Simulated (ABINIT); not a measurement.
# TaAgO3 (Pm-3m): changed settings of a GW run in ABINIT, part 3 of 3

What do changed inputs do to GW on TaAgO3 (Pm-3m)?

ABINIT 10.8.3.22 (patched build); PBEsol and many-body steps on it, plane waves. Known limits of the many-body steps: not at the basis limit; d shell near the gap, gap tends to lie low; no spin-orbit coupling; coarse k mesh.

So far. Step 4 (Broadening of the poles): Against G0W0 in ABINIT (2×2×2 mesh, 46 bands, screening to 87.1 eV, Godby-Needs plasmon pole), the gap moves by −0.001 eV. Step 5 (No symmetry in the self-energy): Against G0W0 in ABINIT (2×2×2 mesh, 46 bands, screening to 87.1 eV, Godby-Needs plasmon pole), the gap moves by +0.000 eV.

### Step 10. A keyword of another program

Level of this step: G0W0 on PBEsol, plane waves, norm-conserving pseudopotentials (ABINIT).

Contents of run.abi:

```
acell 3*1.0 Angstrom
rprim 
  3.999370000000 0.000000000000 0.000000000000
  0.000000000000 3.999370000000 0.000000000000
  0.000000000000 0.000000000000 3.999370000000
ntypat 3
znucl 73 47 8
natom 5
typat 1 2 3 3 3
xred 
  0.000000000000 0.000000000000 0.000000000000
  0.500000000000 0.500000000000 0.500000000000
  0.000000000000 0.000000000000 0.500000000000
  0.000000000000 0.500000000000 0.000000000000
  0.500000000000 0.000000000000 0.000000000000
pp_dirpath "pseudos"
pseudos "Ta.upf, Ag.upf, O.upf"
ecut 37
ngkpt 2 2 2
nshiftk 1
shiftk 0 0 0
kptopt 1
chksymbreak 0
istwfk *1
occopt 1
irdwfk 1
optdriver 4
nband 46
gwcalctyp 0
ecutsigx 37
symsigma 1
nkptgw 3
kptgw 
  0.5000000000 0.5000000000 0.0000000000
  0.0000000000 0.0000000000 0.0000000000
  0.5000000000 0.0000000000 0.0000000000
bdgw 
  23 27
  23 29
  24 28
ecuteps 3.2
irdscr 1
ppmodel 1
nomega 100
indata_prefix "in"
outdata_prefix "out"
tmpdata_prefix "tmp"
```

Started as:

```sh
> abinit run.abi > log
```

Output:

```text
.Version 10.8.3.22 of ABINIT. v10.8.2 released Aug 2026.

 Symmetries : space group Pm -3 m (#221); Bravais cP (primitive cubic)
================================================================================
 Values of the parameters that define the memory need of the present run
     intxc =       0    ionmov =       0      iscf =       7    lmnmax =       8
     lnmax =       8     mgfft =      45  mpssoang =       4    mqgrid =    3001
     natom =       5  nloc_mem =       1    nspden =       1   nspinor =       1
    nsppol =       1      nsym =      48    n1xccc =    2501    ntypat =       3
    occopt =       1   xclevel =       2
-    mband =          46        mffmem =           1         mkmem =           4
       mpw =        4697          nfft =       91125          nkpt =           4
================================================================================
  Rough estimation (10% accuracy) of disk space for files :
================================================================================

--------------------------------------------------------------------------------
------------- Echo of variables that govern the present computation ------------
--------------------------------------------------------------------------------
 -outvars: echo values of preprocessed input variables --------
            acell      1.8897261259E+00  1.8897261259E+00  1.8897261259E+00 Bohr

             bdgw          23      27      23      29      24      28
      chksymbreak           0
             ecut      3.70000000E+01 Hartree
          ecuteps      3.20000000E+00 Hartree
         ecutsigx      3.70000000E+01 Hartree
          ecutwfn      3.70000000E+01 Hartree
-          fftalg         112
           irdscr           1
           irdwfk           1

[...]
P           mkmem           4
            natom           5
            nband          46
            ngfft          45      45      45
             nkpt           4
           nkptgw           3
           npweps         123
          npwsigx        4697
           npwwfn        4697
             nsym          48
           ntypat           3
              occ      2.000000  2.000000  2.000000  2.000000  2.000000  2.000000
                       2.000000  2.000000  2.000000  2.000000  2.000000  2.000000
                       2.000000  2.000000  2.000000  2.000000  2.000000  2.000000
                       2.000000  2.000000  2.000000  2.000000  2.000000  2.000000
                       2.000000  0.000000  0.000000  0.000000  0.000000  0.000000
                       0.000000  0.000000  0.000000  0.000000  0.000000  0.000000
                       0.000000  0.000000  0.000000  0.000000  0.000000  0.000000
                       0.000000  0.000000  0.000000  0.000000
        optdriver           4
            rprim      3.9993700000E+00  0.0000000000E+00  0.0000000000E+00
[...]
spgroup         221

             xred      0.0000000000E+00  0.0000000000E+00  0.0000000000E+00
[...]
0.0000000000E+00  5.0000000000E-01  0.0000000000E+00
                       5.0000000000E-01  0.0000000000E+00  0.0000000000E+00
            znucl       73.00000   47.00000    8.00000

================================================================================

 chkinp: Checking input parameters for consistency.

--- !ERROR
message: |
    Found token: `NOMEGA` in the input file.
    This name is not one of the registered input variable names (see
    Action: check your input file. Perhaps you mistyped the input variable,
    or specified "img", although this was not permitted for this input variable.

--- from the log ---
Found token: `NOMEGA` in the input file.
    This name is not one of the registered input variable names (see
    Action: check your input file. Perhaps you mistyped the input variable,
    or specified "img", although this was not permitted for this input variable.
```

Wall time 0.28 s (1 MPI rank of Arm Neoverse V1, shared host); peak memory 0.05 GiB.

The run stopped with an error after 0.28 s.

The program's words: Found token: `NOMEGA` in the input file. This name is not one of the registered input variable names (see Action: check your input file. Perhaps you mistyped the input variable, or specified "img", although this was not permitted for this input variable.

The fault put into this input: a keyword of another program.

### Step 11. The runs together

Times are wall times on 1 MPI rank of Arm Neoverse V1, shared host, good to a factor of about two. A run's time includes the screening step that it read.

| run | mesh | bands | screening cutoff (eV) | DFT gap (eV) | gap on the mesh (eV) | direct (eV) | ε∞ used | time |
| --- | --- | --- | --- | --- | --- | --- | --- | --- |
| base | 2×2×2 | 46 | 87.1 | 1.588 | 2.589 | 3.701 | 11.62 | 22 s |
| broadening of the poles | 2×2×2 | 46 | 87.1 | 1.588 | 2.588 | 3.701 | 11.62 | 22 s |
| no symmetry in the self-energy | 2×2×2 | 46 | 87.1 | 1.588 | 2.589 | 3.700 | 11.62 | 26 s |
| fewer bands in the self-energy | 2×2×2 | 31 | 87.1 | 1.588 | 2.997 | 3.880 | 11.62 | 21 s |
| exchange cutoff | 2×2×2 | 46 | 87.1 | 1.588 | 2.592 | 3.703 | 11.62 | 24 s |
| smaller part of the screening matrix | 2×2×2 | 46 | 21.8 | 1.588 | 3.398 | 4.505 | 11.62 | 20 s |

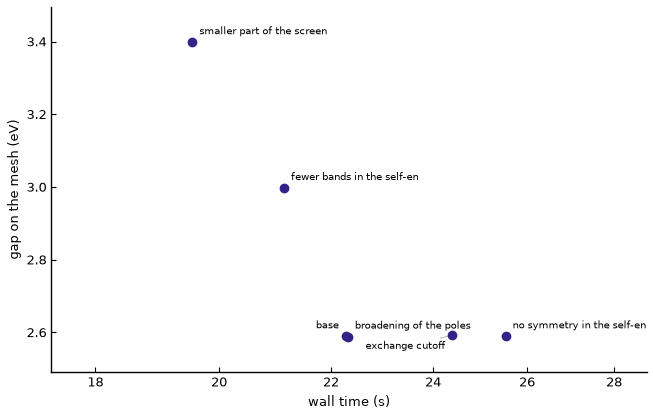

Result against wall time.

### Step 12. What came out

```
base                                 : 2.589 eV
broadening of the poles              : 2.588 eV
no symmetry in the self-energy       : 2.589 eV
fewer bands in the self-energy       : 2.997 eV
exchange cutoff                      : 2.592 eV
smaller part of the screening matrix : 3.398 eV
known limits                         : not at the basis limit; d shell near the gap, gap tends to lie low; no spin-orbit coupling; coarse k mesh
```

In words: Broadening of the poles: no change against base (keys changed: zcut). No symmetry in the self-energy: no change against base (keys changed: symsigma). Fewer bands in the self-energy: +0.408 eV against base (keys changed: nband). Exchange cutoff: +0.003 eV against base (keys changed: ecutsigx). Smaller part of the screening matrix: +0.809 eV against base (keys changed: ecuteps). Bands and cutoff are finite, so the gap is not at the basis limit. The miss can reach some tenths of an eV and take either sign; the mesh is an error of its own. In the G0W0 runs levels were corrected at 3 k points alone, so a gap called «on the mesh» is the least over those, and an edge elsewhere would be missed. The 2×2×2 mesh is coarse for this cell, which bears on the long-range parts of exchange and screening. This is the ideal cubic cell; many perovskites, halides above all, are cubic only on average, and local tilts or off-centring can widen the gap. A d shell, filled or nearly so, lies near the gap. One-shot GW converges very slowly in bands there, not always from below, and on a semilocal start the gap tends to come out low; starts rich in exact exchange can overshoot instead. The many-body steps are scalar-relativistic: spin-orbit coupling is not in them.

[Paths, hosts, dates, memory and timing lines, banners, echoed tables and standing remarks are left out of the program output.]

[Logs are printed without paths, hosts, clocks, repeated set-up lines and the standing remarks that a program may print on its own settings, such as how far it seeks lower states.]

[Runs of the session that timed out or met a known fault of the program may be left out.]

[Hosts, paths, dates, database ids (printed as entryN), source tags and the programs' standing remarks are cut or masked in the printed files.]

[G0W0 gaps are taken among the corrected bands and points alone; a level outside them can change the order at an edge.]

[Where the unnamed code stands beside ABINIT at settings called matched, ABINIT's density can come from a denser mesh and the files from another edition; pairs whose starting gaps differed by over 0.03 eV were left out, so agreement reads better than it is.]
